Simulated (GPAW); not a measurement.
**Monolayer T-HfS2: surface electronic structure**

Wanted: the bands by layer, the work function or ionisation potential, and valence spectra of monolayer T-HfS2. Spin–orbit coupling is left out of the bands unless a step names it.

Method: DFT, PBEsol, PAW datasets of GPAW, plane waves, scalar-relativistic, in GPAW 26.7.0.

## 1. Starting point

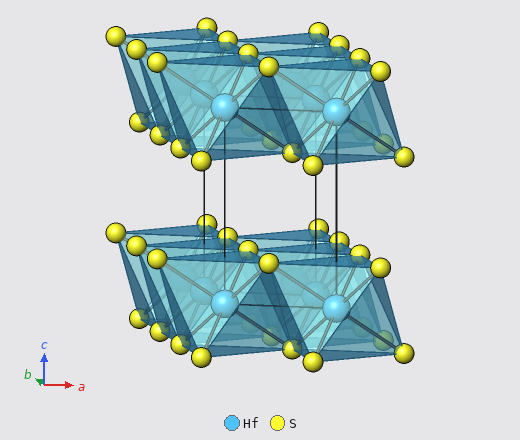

The cell as given, slightly off an axis (hafnium blue, sulfur yellow). 1×2×1 cells are drawn. Some periodic images of atoms are drawn too.

As a file:

```cif
data_structure
_symmetry_space_group_name_H-M 'P 1'
_symmetry_Int_Tables_number 1
_cell_length_a 3.6397
_cell_length_b 3.6397
_cell_length_c 6.0556
_cell_angle_alpha 90.000
_cell_angle_beta 90.000
_cell_angle_gamma 120.000
_cell_volume 69.47
loop_
_atom_site_label
_atom_site_type_symbol
_atom_site_fract_x
_atom_site_fract_y
_atom_site_fract_z
_atom_site_occupancy
Hf1 Hf 0.00000 0.00000 0.00000 1
S2 S 0.33333 0.66667 0.23605 1
S3 S 0.66667 0.33333 0.76395 1
```

## 2. The crystal that the slab is cut from

The crystal itself, as given and without relaxation, is the reference for what the surface changes.

Contents of run.py:

```python
import json
import numpy as np
from ase import Atoms
from ase.parallel import paropen
from gpaw import GPAW, PW, FermiDirac, Mixer, MixerDif, setup_paths

setup_paths.insert(0, '.')
atoms = Atoms(['Hf', 'S', 'S'],
              cell=[[3.639664, 0.0, 0.0], [-1.819832, 3.152042, 0.0], [0.0, 0.0, 6.055562]],
              scaled_positions=[[0.0, 0.0, 0.0], [0.333333, 0.666667, 0.236048], [0.666667, 0.333333, 0.763952]],
              pbc=(True, True, True))
params = dict(mode=PW(420),
              xc='PBEsol',
              kpts={'size': (6, 6, 4), 'gamma': True},
              occupations=FermiDirac(0.02),
              nbands=-4,
              maxiter=200,
              txt='gs.txt')
atoms.calc = calc = GPAW(**params)
atoms.get_potential_energy()
ef = calc.get_fermi_level()
nk, ns = len(calc.get_ibz_k_points()), calc.get_number_of_spins()
out = dict(free=atoms.get_potential_energy(force_consistent=True), ef=ef, nel=calc.get_number_of_electrons(), cell=atoms.cell[:], frac=atoms.get_scaled_positions(wrap=False),
           eig=[[calc.get_eigenvalues(k, s) for k in range(nk)] for s in range(ns)], forces=atoms.get_forces(apply_constraint=False))
with paropen('out.json', 'w') as f:
    json.dump(out, f, default=lambda a: a.tolist())
```

Started as:

```sh
$ gpaw-setup -f PBEsol Hf > setup.log
$ gpaw-setup -f PBEsol S > setup.log
$ OMP_NUM_THREADS=1 mpirun -n 4 gpaw python run.py > run.log
```

Numbers of over 12 decimals in the logs are rounded to 6 here.

Log:

```text
__  _  _
 | _ |_)|_||  |
 |__||  | ||/\| - 26.7.0

units:  Angstrom and eV
cores:  4
OpenMP: True

Versions:

Paths:

Git-hashes:

OMP_NUM_THREADS: 1

Environment variables:
  GPAW_CPUPY:          False
  GPAW_DEBUG:          False
  GPAW_MPI_BACKEND:    cgpaw
  GPAW_MPI_OPTIONS:    None
  GPAW_NO_C_EXTENSION: False
  GPAW_NO_GPU_MPI:     False
  GPAW_TRACE:          False
  GPAW_USE_GPUS:       False

Input parameters:
  mode=PW(ecut=420.0),
  kpts=MonkhorstPack(size=(6, 6, 4), gamma=True),
  maxiter=200,
  nbands=-4,
  occupations=Occupations(name='fermi-dirac', width=0.02, fixmagmom=False),
  xc=XC(name='PBEsol')

Diagonalizing LCAO Hamiltonian
Converting LCAO to pw mode

            S

        S

       Hf

Atoms  # Å, Bohr magnetons
|   | symbol |         x |        y |        z |    initial magnetic moments |
|---|--------|-----------|----------|----------|-----------------------------|
| 0 |     Hf |  0.000000 | 0.000000 | 0.000000 | ( 0.0000,  0.0000,  0.0000) |
| 1 |      S | -0.000002 | 2.101362 | 1.429403 | ( 0.0000,  0.0000,  0.0000) |
| 2 |      S |  1.819834 | 1.050680 | 4.626159 | ( 0.0000,  0.0000,  0.0000) |

Unit cell  # Å
| periodic |         x |        y |        z |  lengths |     angles |
|----------|-----------|----------|----------|----------|------------|
|      yes |  3.639664 | 0.000000 | 0.000000 | 3.639664 |  90.000000 |
|      yes | -1.819832 | 3.152042 | 0.000000 | 3.639664 |  90.000000 |
|      yes |  0.000000 | 0.000000 | 6.055562 | 6.055562 | 119.999996 |

Number of symmetries: 2
Symmetry operations  # r_c * U_cc + t_c -> r_c
|   | kind |            matrix            |
|---|------|------------------------------|
| 0 |  E   |  1, 0, 0,  0, 1, 0,  0, 0, 1 |
| 1 |  i   | -1, 0, 0,  0,-1, 0,  0, 0,-1 |

BZ-sampling:
  Number of BZ points: 144
  Number of IBZ points: 76

  Monkhorst-Pack size: [6, 6, 4]
  Monkhorst-Pack shift: [0.083333, 0.083333, 0.125]

K-points  # in reciprocal-cell coordinates
|     |                                coordinates |     weight |
|-----|--------------------------------------------|------------|
|   0 | (  0.00000000,   0.00000000,   0.00000000) | 0.00694444 |
|   1 | (  0.00000000,   0.00000000,   0.25000000) | 0.01388889 |
|   2 | (  0.00000000,   0.00000000,   0.50000000) | 0.00694444 |
|   3 | (  0.00000000,   0.16666667,  -0.25000000) | 0.01388889 |
|   4 | (  0.00000000,   0.16666667,   0.00000000) | 0.01388889 |
|   5 | (  0.00000000,   0.16666667,   0.25000000) | 0.01388889 |
|   6 | (  0.00000000,   0.16666667,   0.50000000) | 0.01388889 |
|   7 | (  0.00000000,   0.33333333,  -0.25000000) | 0.01388889 |
|   8 | (  0.00000000,   0.33333333,   0.00000000) | 0.01388889 |
|   9 | (  0.00000000,   0.33333333,   0.25000000) | 0.01388889 |
| ... |                                            |            |
|  75 | (  0.50000000,   0.50000000,   0.50000000) | 0.00694444 |

Plane wave coefficients: 1386
Cutoff: 420.0 eV

Spin-components: 1 (collinear spins)
Bands:           16
Projectors:      16
Spin-degeneracy: 2
Datatype:        complex128

  Storage: CPU
  Wave functions: 25_623_552 bytes (6_405_888 per core)
  Projectors: 36_833_856 bytes (9_208_464 per core)

Parallelization:
  kpt:    4
  domain: 1
  band:   1

Density:
  Valence electrons: 24.0
  Components: 1
  Grid points: [18 18 30]
  Charge: 0.0  # |e|

Potential:
  Grid points: [18 18 30]

species:
  Hf:
    name:    Hafnium
    Z:       72.0
    valence: 12
    core:    60
    charge:  0.0  # [|e|]
    compensation charges:
      type: gauss
      rc: 0.41  # [Å]
      lmax: 2
    cutoffs:
      filter: 2.36  # [Å]
      core: 4.02  # [Å]
    projectors
    | kind |    occ | energy [eV] | rcut [Å] |
    |------|--------|-------------|----------|
    |   5s |  2.000 |     -66.855 |    1.397 |
    |   6s |  2.000 |      -5.120 |    1.397 |
    |   5p |  6.000 |     -35.615 |    1.307 |
    |   6p |  0.000 |      -1.375 |    1.307 |
    |   5d |  2.000 |      -2.724 |    1.334 |
    |    d |        |      24.487 |    1.334 |

    Using partial waves for Hf as LCAO basis

  S:
    name:    Sulfur
    Z:       16.0
    valence: 6
    core:    10
    charge:  0.0  # [|e|]
    compensation charges:
      type: gauss
      rc: 0.24  # [Å]
      lmax: 2
    cutoffs:
      filter: 1.77  # [Å]
      core: 1.66  # [Å]
    projectors
    | kind |    occ | energy [eV] | rcut [Å] |
    |------|--------|-------------|----------|
    |   3s |  2.000 |     -17.192 |    0.974 |
    |   3p |  4.000 |      -6.978 |    0.979 |
    |    s |        |      10.020 |    0.974 |
    |    p |        |      20.234 |    0.979 |
    |    d |        |       0.000 |    0.900 |

    Using partial waves for S as LCAO basis

Reference energy: -431442.773977  # eV

eigensolver:
  PPCG
  Converge bands: occupied
  niter=2

density mixing:
  MSR1-Mixer
  Pratt-step length: 0.05
  Maximum mixing coefficient: 0.75
  Old densities: 10
  SVD Regularization: 0.005
  Good broyden scale: 1.0
  Trust region scale: 1.0
  Backstep threshold: 4.0
  History deletion threshold: 6.0
  Fourier metric: weight=20.0, sigma=0.015

occupation numbers:
  Fermi-Dirac:
    width: 0.0200  # eV

poisson solver:
  ecut: 3360.0  # eV

xc functional:
  name: PBEsol with 2 nearest neighbor stencil

Initialization done in: 0.913 s

convergence criteria:
- Maximum [total energy] change in last 3 cyles: 0.0005 eV / valence electron
- Maximum integral of absolute [dens]ity change: 0.0001 electrons / valence electron
- Maximum integral of absolute [eigenst]ate change: 4e-08 eV^2 / valence electron
maximum number of iterations: 200

SCF iterations
|iter     |     time |      energy | eigst |  dens |
|---------|----------|-------------|-------|-------|
|iter:   1|       0s |  -22.303775 | -0.03 |       |
|iter:   2|       1s |  -22.137045 | -1.51 | -1.03 |
|iter:   3|       1s |  -21.536354 | -0.69 | -1.08 |
|iter:   4|       2s |  -21.525787 | -1.57 | -1.57 |
|iter:   5|       3s |  -21.522626 | -2.87 | -1.85 |
|iter:   6|       3s |  -21.522162c| -3.54 | -2.13 |
|iter:   7|       4s |  -21.522146c| -4.40 | -3.18 |
|iter:   8|       4s |  -21.522147c| -6.11 | -3.71 |
|iter:   9|       5s |  -21.522147c| -7.30 | -4.43c|
|iter:  10|       5s |  -21.522147c| -7.98c| -5.21c|

Converged in 10 steps
SCF loop duration: 5.859 s (0.586 s/step)
Energy contributions relative to reference atoms: (reference = -431442.773977)

Energy contributions:
  Kinetic:          18.032568
  Coulomb:         -20.862132
  Zero:             -0.337271
  External:          0.000000
  Xc:              -18.355312
  Entropy:          -0.000000
  Spinorbit:         0.000000
  ----------------------------
  Free energy:     -21.522147
  Extrapolated:    -21.522147

dipole moment: (-6.619269, -11.464912, -22.025876)  # |e|*Ang

Fermi level: 5.361
Eigenvalues  # (at kpt = [0.000, 0.000, 0.000])
| band index |      eig [eV] | occ [0-2] |
|------------|---------------|-----------|
|          0 |       -57.100 |     2.000 |
|        ... |               |           |
|          4 |        -8.253 |     2.000 |
|          5 |        -6.585 |     2.000 |
|          6 |         0.149 |     2.000 |
|          7 |         1.977 |     2.000 |
|          8 |         1.977 |     2.000 |
|          9 |         4.676 |     2.000 |
|         10 |         4.710 |     2.000 |
|         11 |         4.710 |     2.000 |
|         12 |         6.676 |     0.000 |
|         13 |         6.676 |     0.000 |
|         14 |         7.355 |     0.000 |
|         15 |        10.096 |     0.000 |

Gap: 1.127 eV
Transition (v -> c):
  (s=0, k=0, n=11, [0.00, 0.00, 0.00]) -> (s=0, k=75, n=12, [0.50, 0.50, 0.50])
Direct/indirect transitions are different
Direct gap: 1.893 eV
Transition at: (s=0, k=19, n=11, [0.17, -0.17, 0.00])

Forces  # eV/Ang
|        x |        y |        z |
|----------|----------|----------|
|  0.00000 |  0.00000 |  0.00000 |  # Hf   0
|  0.00001 |  0.00002 |  0.01327 |  # S    1
| -0.00001 | -0.00002 | -0.01327 |  # S    2

Force computation time: 0.045  # s
```

It took 8.3 s on 4 MPI ranks of Arm Neoverse V2, shared host; 33 s of CPU time.

A gap read on the k-mesh alone can miss the band edges.

Numbers from this step:

| Quantity | Value |
| --- | --- |
| free energy | -21.52 eV |
| Fermi energy | 5.361 eV |
| gap on the k-mesh | 1.127 eV |

At this level the gap is 1.13 eV on the k-mesh of the self-consistent run, which can miss the band edges.

## 3. Relaxation

System of this step: HfS2. The cell holds 3 atoms: 2 S and 1 Hf. Its edges and angles: a = 3.640 Å, b = 3.640 Å, c = 17.859 Å, α = 90.0°, β = 90.0°, γ = 120.0°. It derives from HfS2. How the cell was made: sheets cut from a layered crystal; 1 sheet. Regions: L1, 1 atom (1 S); L2, 1 atom (1 Hf); L3, 1 atom (1 S). Vacuum lies along c.

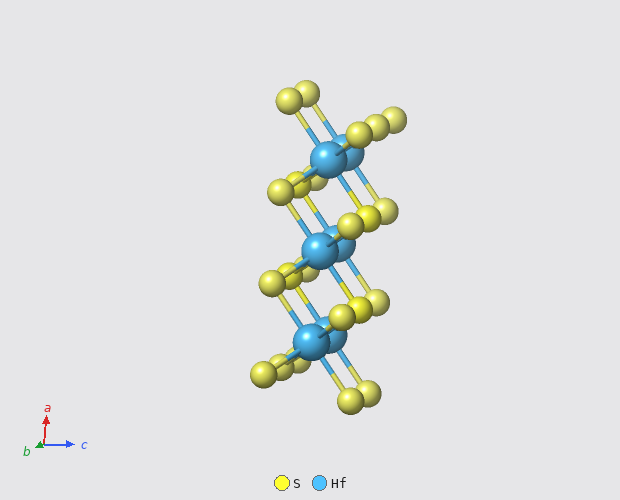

The cell of this step (sulfur yellow, hafnium blue). 2×1×1 cells are drawn. Some periodic images of atoms are drawn too.

The cut or typed positions aren't at rest, and spectra shift with geometry, so the relaxation comes first.

Contents of run.py:

```python
import json
import numpy as np
from ase import Atoms
from ase.parallel import paropen
from gpaw import GPAW, PW, FermiDirac, Mixer, MixerDif, setup_paths
from ase.constraints import FixAtoms
from ase.optimize import BFGS

setup_paths.insert(0, '.')
atoms = Atoms(['S', 'Hf', 'S'],
              cell=[[3.639664, 0.0, 0.0], [-1.819832, 3.152042, 0.0], [0.0, 0.0, 17.858806]],
              scaled_positions=[[0.333333, 0.666667, 0.580039], [0.0, 0.0, 0.5], [0.666667, 0.333333, 0.419961]],
              pbc=(True, True, True))
params = dict(mode=PW(420),
              xc='PBEsol',
              kpts={'size': (6, 6, 1), 'gamma': True},
              occupations=FermiDirac(0.02),
              nbands=-8,
              maxiter=200,
              txt='gs.txt',
              mixer=Mixer(0.05, 8, 80))
atoms.calc = calc = GPAW(**params)
opt = BFGS(atoms, trajectory='relax.traj', logfile='relax.log')
done = opt.run(fmax=0.03, steps=45)
atoms.get_potential_energy()
ef = calc.get_fermi_level()
nk, ns = len(calc.get_ibz_k_points()), calc.get_number_of_spins()
out = dict(free=atoms.get_potential_energy(force_consistent=True), ef=ef, nel=calc.get_number_of_electrons(), cell=atoms.cell[:], frac=atoms.get_scaled_positions(wrap=False),
           eig=[[calc.get_eigenvalues(k, s) for k in range(nk)] for s in range(ns)], forces=atoms.get_forces(apply_constraint=False), done=bool(done))
out['v'] = calc.get_electrostatic_potential().mean(axis=(0, 1))
with paropen('out.json', 'w') as f:
    json.dump(out, f, default=lambda a: a.tolist())
```

Started as:

```sh
$ gpaw-setup -f PBEsol S > setup.log
$ gpaw-setup -f PBEsol Hf > setup.log
$ OMP_NUM_THREADS=1 mpirun -n 4 gpaw python run.py > run.log
```

Log:

```text
__  _  _
 | _ |_)|_||  |
 |__||  | ||/\| - 26.7.0

units:  Angstrom and eV
cores:  4
OpenMP: True

Versions:

Paths:

Git-hashes:

OMP_NUM_THREADS: 1

Environment variables:
  GPAW_CPUPY:          False
  GPAW_DEBUG:          False
  GPAW_MPI_BACKEND:    cgpaw
  GPAW_MPI_OPTIONS:    None
  GPAW_NO_C_EXTENSION: False
  GPAW_NO_GPU_MPI:     False
  GPAW_TRACE:          False
  GPAW_USE_GPUS:       False

Input parameters:
  mode=PW(ecut=420.0),
  kpts=MonkhorstPack(size=(6, 6, 1), gamma=True),
  maxiter=200,
  mixer=Pulay(name='pulay', nmaxold=8, beta=0.05, weight=80, sigma=0.015, g_ss=None),
  nbands=-8,
  occupations=Occupations(name='fermi-dirac', width=0.02, fixmagmom=False),
  xc=XC(name='PBEsol')

Diagonalizing LCAO Hamiltonian
Converting LCAO to pw mode

        S

       Hf
            S

Atoms  # Å, Bohr magnetons
|   | symbol |         x |        y |         z |    initial magnetic moments |
|---|--------|-----------|----------|-----------|-----------------------------|
| 0 |      S | -0.000002 | 2.101362 | 10.358804 | ( 0.0000,  0.0000,  0.0000) |
| 1 |     Hf |  0.000000 | 0.000000 |  8.929403 | ( 0.0000,  0.0000,  0.0000) |
| 2 |      S |  1.819834 | 1.050680 |  7.500002 | ( 0.0000,  0.0000,  0.0000) |

Unit cell  # Å
| periodic |         x |        y |         z |   lengths |     angles |
|----------|-----------|----------|-----------|-----------|------------|
|      yes |  3.639664 | 0.000000 |  0.000000 |  3.639664 |  90.000000 |
|      yes | -1.819832 | 3.152042 |  0.000000 |  3.639664 |  90.000000 |
|      yes |  0.000000 | 0.000000 | 17.858806 | 17.858806 | 119.999996 |

Number of symmetries: 2
Symmetry operations  # r_c * U_cc + t_c -> r_c
|   | kind |            matrix            |
|---|------|------------------------------|
| 0 |  E   |  1, 0, 0,  0, 1, 0,  0, 0, 1 |
| 1 |  i   | -1, 0, 0,  0,-1, 0,  0, 0,-1 |

BZ-sampling:
  Number of BZ points: 36
  Number of IBZ points: 20

  Monkhorst-Pack size: [6, 6, 1]
  Monkhorst-Pack shift: [0.083333, 0.083333, 0.0]

K-points  # in reciprocal-cell coordinates
|     |                                coordinates |     weight |
|-----|--------------------------------------------|------------|
|   0 | (  0.00000000,   0.00000000,   0.00000000) | 0.02777778 |
|   1 | (  0.00000000,   0.16666667,   0.00000000) | 0.05555556 |
|   2 | (  0.00000000,   0.33333333,   0.00000000) | 0.05555556 |
|   3 | (  0.00000000,   0.50000000,   0.00000000) | 0.02777778 |
|   4 | (  0.16666667,  -0.33333333,   0.00000000) | 0.05555556 |
|   5 | (  0.16666667,  -0.16666667,   0.00000000) | 0.05555556 |
|   6 | (  0.16666667,   0.00000000,   0.00000000) | 0.05555556 |
|   7 | (  0.16666667,   0.16666667,   0.00000000) | 0.05555556 |
|   8 | (  0.16666667,   0.33333333,   0.00000000) | 0.05555556 |
|   9 | (  0.16666667,   0.50000000,   0.00000000) | 0.05555556 |
| ... |                                            |            |
|  19 | (  0.50000000,   0.50000000,   0.00000000) | 0.02777778 |

Plane wave coefficients: 4056
Cutoff: 420.0 eV

Spin-components: 1 (collinear spins)
Bands:           20
Projectors:      16
Spin-degeneracy: 2
Datatype:        complex128

  Storage: CPU
  Wave functions: 25_107_200 bytes (6_276_800 per core)
  Projectors: 28_873_280 bytes (7_218_320 per core)

Parallelization:
  kpt:    4
  domain: 1
  band:   1

Density:
  Valence electrons: 24.0
  Components: 1
  Grid points: [18 18 90]
  Charge: 0.0  # |e|

Potential:
  Grid points: [18 18 90]

species:
  S:
    name:    Sulfur
    Z:       16.0
    valence: 6
    core:    10
    charge:  0.0  # [|e|]
    compensation charges:
      type: gauss
      rc: 0.24  # [Å]
      lmax: 2
    cutoffs:
      filter: 1.77  # [Å]
      core: 1.66  # [Å]
    projectors
    | kind |    occ | energy [eV] | rcut [Å] |
    |------|--------|-------------|----------|
    |   3s |  2.000 |     -17.192 |    0.974 |
    |   3p |  4.000 |      -6.978 |    0.979 |
    |    s |        |      10.020 |    0.974 |
    |    p |        |      20.234 |    0.979 |
    |    d |        |       0.000 |    0.900 |

    Using partial waves for S as LCAO basis

  Hf:
    name:    Hafnium
    Z:       72.0
    valence: 12
    core:    60
    charge:  0.0  # [|e|]
    compensation charges:
      type: gauss
      rc: 0.41  # [Å]
      lmax: 2
    cutoffs:
      filter: 2.36  # [Å]
      core: 4.02  # [Å]
    projectors
    | kind |    occ | energy [eV] | rcut [Å] |
    |------|--------|-------------|----------|
    |   5s |  2.000 |     -66.855 |    1.397 |
    |   6s |  2.000 |      -5.120 |    1.397 |
    |   5p |  6.000 |     -35.615 |    1.307 |
    |   6p |  0.000 |      -1.375 |    1.307 |
    |   5d |  2.000 |      -2.724 |    1.334 |
    |    d |        |      24.487 |    1.334 |

    Using partial waves for Hf as LCAO basis

Reference energy: -431442.773977  # eV

eigensolver:
  PPCG
  Converge bands: occupied
  niter=2

density mixing:
  Pulay-Mixer
  Linear mixing parameters: 0.05
  Old densities: 8
  Fourier metric: weight=80, sigma=0.015

occupation numbers:
  Fermi-Dirac:
    width: 0.0200  # eV

poisson solver:
  ecut: 3360.0  # eV

xc functional:
  name: PBEsol with 2 nearest neighbor stencil

Initialization done in: 0.804 s

convergence criteria:
- Maximum [total energy] change in last 3 cyles: 0.0005 eV / valence electron
- Maximum integral of absolute [dens]ity change: 0.0001 electrons / valence electron
- Maximum integral of absolute [eigenst]ate change: 4e-08 eV^2 / valence electron
maximum number of iterations: 200

SCF iterations
|iter     |     time |      energy | eigst |  dens |
|---------|----------|-------------|-------|-------|
|iter:   1|       0s |  -22.290439 | -0.04 |       |
|iter:   2|       1s |  -22.122890 | -1.55 | -1.03 |
|iter:   3|       1s |  -21.541460 | -1.35 | -1.08 |
|iter:   4|       2s |  -21.506093 | -2.25 | -1.39 |
|iter:   5|       2s |  -21.489151 | -2.12 | -1.48 |
|iter:   6|       3s |  -21.524137 | -2.35 | -1.73 |
|iter:   7|       4s |  -21.491411 | -2.67 | -1.83 |
|iter:   8|       4s |  -21.490918 | -3.73 | -2.62 |
|iter:   9|       5s |  -21.490433c| -4.10 | -2.75 |
|iter:  10|       6s |  -21.490447c| -4.80 | -3.36 |
|iter:  11|       6s |  -21.490437c| -5.49 | -3.48 |
|iter:  12|       7s |  -21.490437c| -6.11 | -4.05c|
|iter:  13|       7s |  -21.490437c| -6.74 | -4.43c|
|iter:  14|       8s |  -21.490437c| -7.04 | -4.53c|
|iter:  15|       9s |  -21.490437c| -7.62c| -5.32c|

Converged in 15 steps
SCF loop duration: 9.267 s (0.618 s/step)
Energy contributions relative to reference atoms: (reference = -431442.773977)

Energy contributions:
  Kinetic:          18.220684
  Coulomb:         -21.113825
  Zero:             -0.337321
  External:          0.000000
  Xc:              -18.259975
  Entropy:          -0.000000
  Spinorbit:         0.000000
  ----------------------------
  Free energy:     -21.490437
  Extrapolated:    -21.490437

dipole moment: (-6.619604, -11.465493, -0.000071)  # |e|*Ang

Fermi level: -2.071
Eigenvalues  # (at kpt = [0.000, 0.000, 0.000])
| band index |      eig [eV] | occ [0-2] |
|------------|---------------|-----------|
|          0 |       -64.424 |     2.000 |
|        ... |               |           |
|          4 |       -15.474 |     2.000 |
|          5 |       -14.023 |     2.000 |
|          6 |        -6.699 |     2.000 |
|          7 |        -5.320 |     2.000 |
|          8 |        -5.320 |     2.000 |
|          9 |        -3.486 |     2.000 |
|         10 |        -2.639 |     2.000 |
|         11 |        -2.639 |     2.000 |
|         12 |        -0.656 |     0.000 |
|         13 |        -0.656 |     0.000 |
|         14 |         0.151 |     0.000 |
|         15 |         2.727 |     0.000 |
|         16 |         3.142 |     0.000 |
|         17 |         3.142 |     0.000 |
|         18 |         3.308 |     0.000 |
|         19 |         3.905 |     0.000 |

Gap: 1.248 eV
Transition (v -> c):
  (s=0, k=0, n=11, [0.00, 0.00, 0.00]) -> (s=0, k=19, n=12, [0.50, 0.50, 0.00])
Direct/indirect transitions are different
Direct gap: 1.983 eV
Transition at: (s=0, k=0, n=11, [0.00, 0.00, 0.00])

Forces  # eV/Ang
|        x |        y |        z |
|----------|----------|----------|
|  0.00001 |  0.00002 | -0.01465 |  # S    0
|  0.00000 |  0.00000 |  0.00000 |  # Hf   1
| -0.00001 | -0.00002 |  0.01465 |  # S    2

Force computation time: 0.054  # s
```

Elapsed: 12 s, on 4 MPI ranks; 47 s of CPU time.

Hardly anything moved in the relaxation; the energy changed by under 0.2 meV an atom.

This step gave:

```
free energy                                                         : -21.49 eV
Fermi energy                                                        : -2.071 eV
gap on the k-mesh                                                   : 1.248 eV
ionisation potential, upper face                                    : 6.401 eV
upper vacuum level less the lowest empty level (Kohn–Sham affinity) : 5.153 eV
ionisation potential, lower face                                    : 6.401 eV
```

(Part 1 of 3 ends here.)

[Logs are printed without paths, hosts, clocks, repeated set-up lines and the standing remarks that a program may print on its own settings, such as how far it seeks lower states.]

[Hosts, paths, dates, database ids (printed as entryN), source tags and the programs' standing remarks are cut or masked in the printed files.]

[Maps of the electrostatic potential energy from the unnamed code leave out the sawtooth potential of an applied field or a dipole correction, so their vacuum need not be flat; work functions include it.]
